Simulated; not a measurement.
Given this structure:

```
Be Si
1.0
     3.39904    0.00000    0.00000
    -1.69952    2.94366    0.00000
     0.00000    0.00000    4.16178
Be Si
1 2
Cartesian
  0.0000 0.0000 0.0000
  1.6995 0.9812 2.7749
  0.0000 1.9624 1.3869
```

Q: Interpret the file: composition, symmetry and coordination.

A: The compound is BeSi2. The lattice is primitive hexagonal and the space group P-3m1 (No. 164). The cell has 3 atoms, namely 1 Be, 2 Si. Each Be atom has six Si in an octahedral arrangement at 2.40 Å around it. The neighbours of Si are three Be and three Si in an octahedral arrangement (2.40 Å to Be, 2.40 Å to Si). The bonds build a three-dimensional framework.

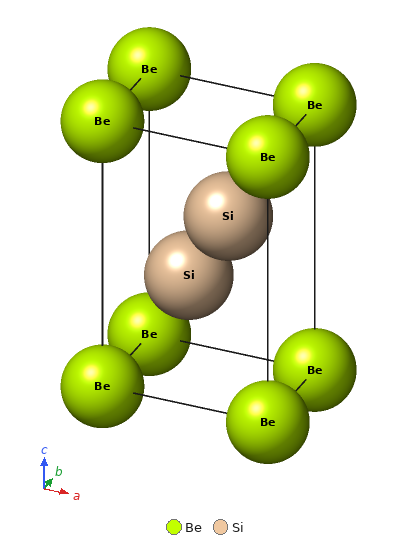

Drawn in the spheres-only manner and seen slightly off an axis. The lines enclose the conventional unit cell; boundary atoms appear with their images.

Its origin is a structure listed in the Materials Project, with elements exchanged, so it need not be a known form of the compound. The cell was then strained or its atoms displaced on purpose. A calculation with the program used it as input.

Cost: the PBE single point behind this (3 atoms in its input) took 5.2 s of wall time on one thread (processor not recorded). Command: `dft run input.yaml --threads 1 --pin off --max-ram 1331MiB --backend cpu --events-out ev --progress --plain --runs-dir out`. The program was a development build.
